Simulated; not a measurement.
## Optical spectrum of SnTe, level by level

Aim: to see which settings the spectrum of SnTe depends on, and what each costs. The cell comes from an older database entry, whose edges can differ from later determinations, mostly by under a per cent.

Method: DFT, PBE, plane-wave PAW, default files, scalar-relativistic, independent-particle optical response without local fields.

The database entry behind the starting cell differs from later determinations by our own check (about 0.3 % short), so it need not match the best structure at ambient conditions.

**1. The structure**

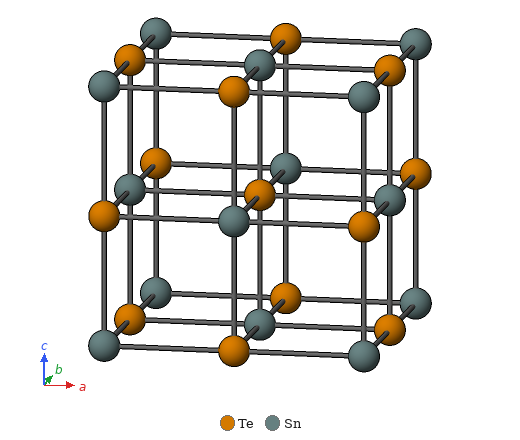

Start, viewed slightly off an axis; tellurium orange, tin teal. This picture shows the conventional cell, with its axes. Some periodic images of atoms are drawn too.

**2. Spectrum**

The spectrum is a sum over vertical transitions between filled and empty bands at the fixed density, so many empty bands are needed.

The input, input.yaml:

```yaml
crystal:
  lattice:
    - [0.0, 3.15085, 3.15085]
    - [3.15085, 0.0, 3.15085]
    - [3.15085, 3.15085, 0.0]
  atoms:
    - { symbol: Te, position: [0.5, 0.5, 0.5] }
    - { symbol: Sn, position: [0.0, 0.0, 0.0] }
kpoints:
  mp_grid: { grid: [8, 8, 8] }
scf:
  occupations: { method: fermi_dirac, width: 0.05 }
hamiltonian:
  xc: pbe
  pseudopotentials: { kind: paw }
output:
  optics:
    e_range: [0, 22]
    de: 0.05
    sigma: 0.1
    drude_damping: 0.1
    nscf_kmesh: { grid: [14, 14, 14] }
    bands: { spectra_wanted_up_to: 22 }
```

Command:

```bash
> dft run input.yaml --threads 4 --pin off --max-ram 8192MiB --backend cpu --events-out ev --progress --plain --runs-dir out
```

Numbers of over 12 decimals in the logs are rounded to 6 here.

What it wrote:

```text
[...]
Crystal: 2 atoms, lattice volume = 62.562 Å³
Basis set: ecut = 420 eV, 1243 PW (Γ)
Bands: 19, of which v1, the nominal top of the filled ones, is band 15 counted from 1 (14 counted from 0)
[...]
Space group: Fm-3m (ITA 225), of the structure as read, at distance tolerance 4.0e-5 Å
k-points: 29 of 512
[...]
SCF 1 converged in 10 iterations: F = -13004.723109 eV  dr2 = 1.11e-13
[...]
SCF converged after 10 iterations
Free energy (F): -13004.723109 eV
[...]
Fermi energy:    9.749470 eV
[...]
(head of the table of spectra)
# intraband_term = drude
# n_periodic_directions = 3
# eps1_interband_at_0(xx yy zz xy xz yz) = 73.654447 73.654447 73.654447 0.000000 -0.000000 -0.000000
# eps1_interband_at_0_completed(xx yy zz) = 73.700028 73.700028 73.700028
# k_sum = mesh_cells
# eps2_relative_error = 0.0009
# drude_weight_relative_error = 0.0059
# eps1_interband_at_0_relative_error = 0.0037
# f_sum_interband_n_eff(xx yy zz) = 24.918414 24.918414 24.918414
# f_sum_interband_n_eff_momentum_only(xx yy zz) = 11.601252 11.601252 11.601252
# fermi_ev = 9.669681
# fermi_mp_grid = 14 14 14
# fermi_mp_shift = 0 0 0
# occupation_method = fermi_dirac
# smearing_width_ev = 5e-2
# drude_damping_ev = 1e-1
# drude_plasma_energy_squared_ev2(xx yy zz xy xz yz) = 0.263560 0.263560 0.263560 0.000000 0.000000 0.000000
# drude_plasma_energy_ev(xx yy zz) = 0.513381 0.513381 0.513381
# f_sum_intraband_n_eff(xx yy zz) = 0.011959 0.011959 0.011959
# f_sum_n_eff(xx yy zz) = 24.930372 24.930372 24.930372 of n_electrons = 30.000000
```

It took 54 s on 4 threads of Arm Neoverse V2, shared host; peak memory 1.4 GiB; 3.5 min of CPU time.

This step gave:

```
main peak of the optical conductivity above 1 eV, first axis : 1.576 eV
centre of weight of the strongest loss peak in the window    : 14.80 eV
Drude plasma energy, first axis                              : 0.5134 eV
bands summed                                                 : 55
spectra valid up to                                          : 32.83 eV
program's estimate of the k-sum error in Im epsilon          : 0.09 %
electrons in the f-sum                                       : 24.93
```

The Im ε, any direction has structure finer than the step of the table below, so its rows give means over 2 eV, whole bins alone (the curve runs from 0.3 to 22 eV). Peaks (eV: height): 1.6: 105.

Table of Im ε, any direction by photon energy; means over each step:

```
photon energy (eV)  Im ε, any direction
                 2                 47.5
                 4                 3.93
                 6                 5.01
                 8                 2.31
                10                0.983
                12                0.536
                14                0.325
                16                0.246
                18                0.143
                20                0.101
```

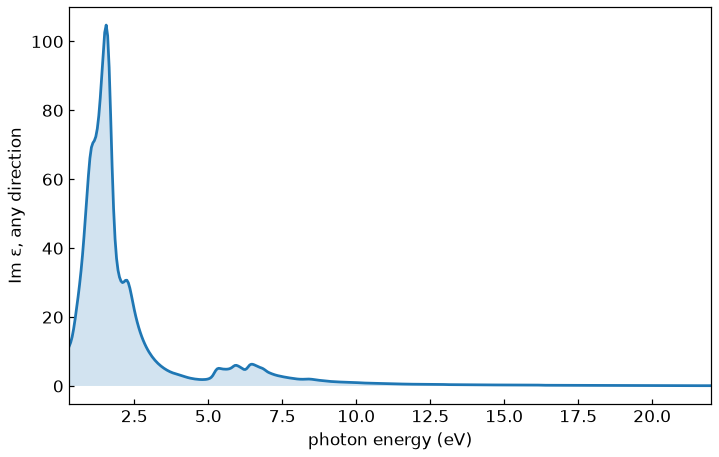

Im ε, any direction against photon energy.

**3. Sum at the mesh points, 13×13×13**

How good is the plain sum over mesh points?

input.yaml: that of step 2 with these lines changed.

```diff
@@ -21,3 +21,4 @@
     drude_damping: 0.1
-    nscf_kmesh: { grid: [14, 14, 14] }
+    nscf_kmesh: { grid: [13, 13, 13] }
+    kdotp_interpolation: "off"
     bands: { spectra_wanted_up_to: 22 }
```

What it wrote:

```text
[...]
Crystal: 2 atoms, lattice volume = 62.562 Å³
Basis set: ecut = 420 eV, 1243 PW (Γ)
Bands: 19, of which v1, the nominal top of the filled ones, is band 15 counted from 1 (14 counted from 0)
[...]
k-points: 29 of 512
[...]
SCF 1 converged in 10 iterations: F = -13004.723109 eV  dr2 = 1.11e-13
[...]
SCF converged after 10 iterations
Free energy (F): -13004.723109 eV
[...]
Fermi energy:    9.749470 eV
[...]
(head of the table of spectra)
# intraband_term = drude
# n_periodic_directions = 3
[...]
# eps1_interband_at_0_completed(xx yy zz) = 69.819493 69.819493 69.819493
# k_sum = mesh_points (output.optics.kdotp_interpolation: off)
# f_sum_interband_n_eff(xx yy zz) = 24.901966 24.901966 24.901966
# f_sum_interband_n_eff_momentum_only(xx yy zz) = 11.580162 11.580162 11.580162
# fermi_ev = 9.724818
# fermi_mp_grid = 13 13 13
# fermi_mp_shift = 0 0 0
# occupation_method = fermi_dirac
# smearing_width_ev = 5e-2
# intraband_participation_number = 35.533594 of 2197 mesh points
# intraband_mesh_spread = 5.943066
# drude_damping_ev = 1e-1
[...]
# drude_plasma_energy_ev(xx yy zz) = 0.351073 0.351073 0.351073
# intraband_mesh_error_estimate(xx yy zz lowest highest) = -0.920494 -0.920494 -0.920494 -0.920494 -0.920494
# f_sum_intraband_n_eff(xx yy zz) = 0.005592 0.005592 0.005592
# f_sum_n_eff(xx yy zz) = 24.907570 24.907570 24.907570 of n_electrons = 30.000000
```

Wall time 7.8 s (4 threads); peak memory 0.56 GiB.

Read-outs, printed or worked out from the files:

- centre of weight of the strongest loss peak in the window: 14.78 eV
- Drude plasma energy, first axis: 0.3511 eV
- spectra valid up to: 32.97 eV
- electrons in the f-sum: 24.91

The sum runs over mesh points 0.13 Å⁻¹ apart with no interpolation, so peaks are partly noise of the mesh, and the Drude plasma energy, a sum over the Fermi surface, isn't converged.

The Im ε has structure finer than the step of the table below, so its rows give means over 2 eV, whole bins alone (the curve runs from 0.3 to 22 eV). Peaks (eV: height): base run 1.6: 105; sum at the mesh points, 13×13×13 0.9: 78.9, 1.3: 96.7, 1.6: 119, 2.2: 34.2.

The runs together. Im ε against photon energy; means over each step:

```
photon energy (eV)  base run  sum at the mesh points, 13×13×13
                 2      47.5                              45.6
                 4      3.93                              3.74
                 6      5.01                              4.99
                 8      2.31                              2.29
                10     0.983                              1.01
                12     0.536                             0.539
                14     0.325                             0.317
                16     0.246                             0.249
                18     0.143                             0.146
                20     0.101                            0.0988
```

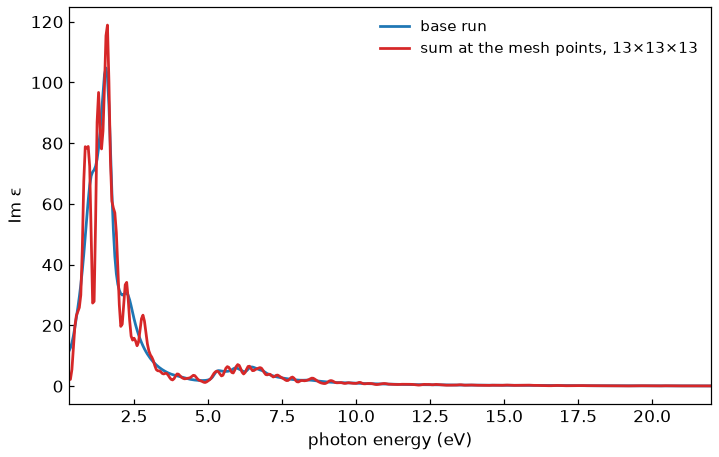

Im ε against photon energy.

The Drude plasma energy along the first axis goes from 0.513 to 0.351 eV and the centre of weight of the strongest loss peak stays at 14.8 eV, in 14 % of the base run's time.

**4. Norm-conserving files**

The geometry of step 2 again, with the potentials and the cutoff changed.

Another family of potentials for the same physics.

This step: DFT, PBE, plane waves, norm-conserving files, scalar-relativistic, independent-particle optical response without local fields.

input.yaml, the sections that differ from step 3:

```yaml
hamiltonian:
  xc: pbe
  pseudopotentials: { kind: nc }
output:
  optics:
    e_range: [0, 22]
    de: 0.05
    sigma: 0.1
    drude_damping: 0.1
    nscf_kmesh: { grid: [14, 14, 14] }
    bands: { spectra_wanted_up_to: 22 }
# crystal, kpoints, scf: as in step 3
```

The cutoff isn't typed and follows the default for these files.

What it wrote:

```text
[...]
Crystal: 2 atoms, lattice volume = 62.562 Å³
Basis set: ecut = 1120 eV, 5209 PW (Γ)
Bands: 19, of which v1, the nominal top of the filled ones, is band 15 counted from 1 (14 counted from 0)
[...]
k-points: 29 of 512
[...]
SCF 1 converged in 7 iterations: F = -5172.007661 eV  dr2 = 1.40e-8
[...]
SCF converged after 7 iterations
Free energy (F): -5172.007661 eV
[...]
Fermi energy:    9.867116 eV
[...]
(head of the table of spectra)
# intraband_term = drude
# n_periodic_directions = 3
[...]
# eps1_interband_at_0_completed(xx yy zz) = 73.921852 73.921852 73.921852
# k_sum = mesh_cells
# eps2_relative_error = 0.0010
# drude_weight_relative_error = 0.0071
# eps1_interband_at_0_relative_error = 0.0037
# f_sum_interband_n_eff(xx yy zz) = 25.481795 25.481795 25.481795
# f_sum_interband_n_eff_momentum_only(xx yy zz) = 30.315404 30.315404 30.315404
# fermi_ev = 9.787195
# fermi_mp_grid = 14 14 14
# fermi_mp_shift = 0 0 0
# occupation_method = fermi_dirac
# smearing_width_ev = 5e-2
# drude_damping_ev = 1e-1
[...]
# drude_plasma_energy_ev(xx yy zz) = 0.514908 0.514908 0.514908
# f_sum_intraband_n_eff(xx yy zz) = 0.012030 0.012030 0.012030
# f_sum_n_eff(xx yy zz) = 25.493824 25.493824 25.493824 of n_electrons = 30.000000
```

It took 82 s on 4 threads; peak memory 2.6 GiB.

This step gave:

| Quantity | Value |
| --- | --- |
| centre of weight of the strongest loss peak in the window | 14.75 eV |
| Drude plasma energy, first axis | 0.5149 eV |
| bands summed | 57 |
| spectra valid up to | 34.41 eV |
| program's estimate of the k-sum error in Im epsilon | 0.1 % |
| electrons in the f-sum | 25.49 |

The Im ε has structure finer than the step of the table below, so its rows give means over 1 eV, whole bins alone (the curve runs from 0.3 to 22 eV). Peaks (eV: height): base run 1.6: 105; norm-conserving files 1.6: 105.

The runs together. The Im ε by photon energy; means over each step:

```
photon energy (eV)  base run  norm-conserving files
                 1      59.6                   59.7
                 2      48.0                   48.0
                 3      11.0                   11.0
                 4      3.33                   3.33
                 5      2.94                   2.95
                 6      5.39                   5.39
                 7      4.31                   4.30
                 8      2.16                   2.16
                 9      1.45                   1.44
                10     0.973                  0.972
                11     0.691                  0.691
                12     0.521                  0.520
                13     0.420                  0.419
                14     0.317                  0.316
                15     0.290                  0.289
                16     0.251                  0.251
                17     0.178                  0.179
                18     0.142                  0.143
                19     0.117                  0.117
                20    0.0999                  0.100
                21    0.0898                 0.0902
```

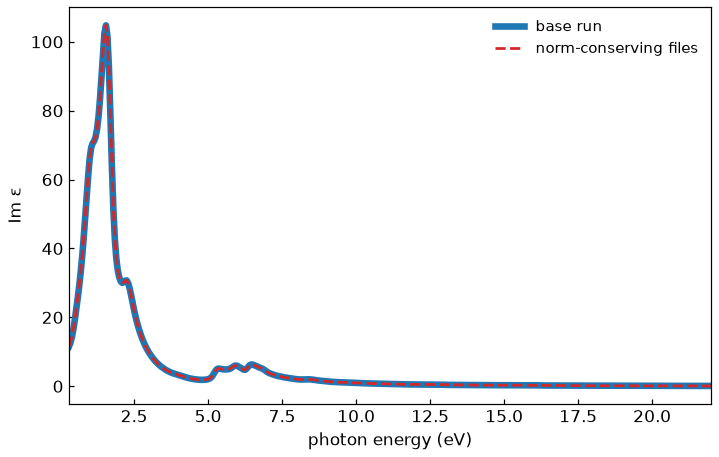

Im ε against photon energy.

The conductivity's main peak above 1 eV stays at 1.58 eV, the Drude plasma energy along the first axis goes from 0.513 to 0.515 eV and the centre of weight of the strongest loss peak goes from 14.8 to 14.7 eV, at 1.5 times the base run's time.

**5. Runs side by side**

Times are for 4 threads of Arm Neoverse V2, shared host. The series side by side:

```
no.                                                 run  Drude plasma energy, first axis (eV)  centre of weight of the strongest loss peak in the window (eV)   time  memory (GiB)
  1                                            spectrum                                0.5134                                                           14.80   54 s           1.4
  2  sum at the mesh points, 13×13×13 (k not converged)                                0.3511                                                           14.78  7.8 s          0.56
  3                               norm-conserving files                                0.5149                                                           14.75   82 s           2.6
```

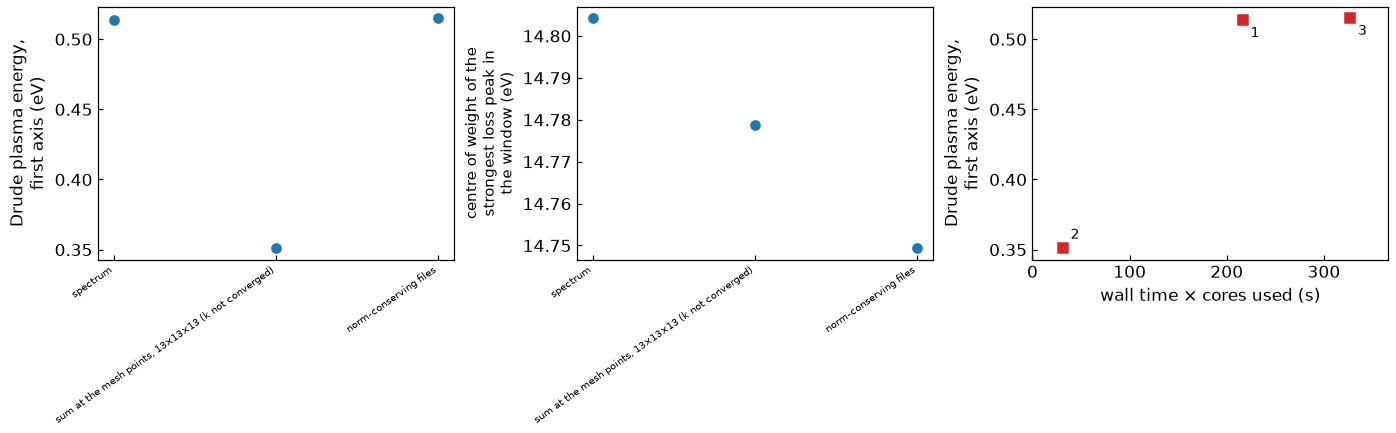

The series as plots; the last panel sets the first result against cost, with the runs numbered as in the table.

**6. Summary of results**

```yaml
main_peak_of_the_optical_conductivity_above_1_ev_first_axis: 1.58 eV
drude_plasma_energy_first_axis: 0.513 eV
centre_of_weight_of_the_strongest_loss_peak_in_the_window_first_axis: 14.8 eV
```

What this shows: The Drude plasma energy along the first axis moves most in “sum at the mesh points, 13×13×13” (-32 %). It changes by under 1 % in “norm-conserving files”. Along x the bare Drude plasma energy is 0.5 eV; Re ε first rises through zero at 5.07 eV, higher, since interband strength adds to the carriers'. Im ε is 2.3 there, so the loss peak at that energy is weak. Across the runs of step 5 the Drude plasma energy, first axis runs from 0.351 eV (sum at the mesh points, 13×13×13 (k not converged)) to 0.515 eV (norm-conserving files), while the wall time spans a factor of 10. In the base run ε includes the program's bounded estimate of what the bands above those summed add. The carriers' damping of 0.1 eV is typed, not computed; at 0.8 eV the carriers give 0 % of Im ε along the first axis; the rest comes from the sum over bands, which at low energy also holds close bands and the noise of the mesh. Spin-orbit coupling is left out although heavy atoms are present. The gap is so small that the smearing puts carriers across it; at a true gap they would be absent, and excitons are missing too. The Fermi-Dirac width of 0.05 eV acts as an electron temperature of 580 K in the carriers' term.

[Logs are printed without paths, hosts, clocks, repeated set-up lines and the standing remarks that a program may print on its own settings, such as how far it seeks lower states.]

[Hosts, paths, dates, database ids (printed as entryN), source tags and the programs' standing remarks are cut or masked in the printed files.]
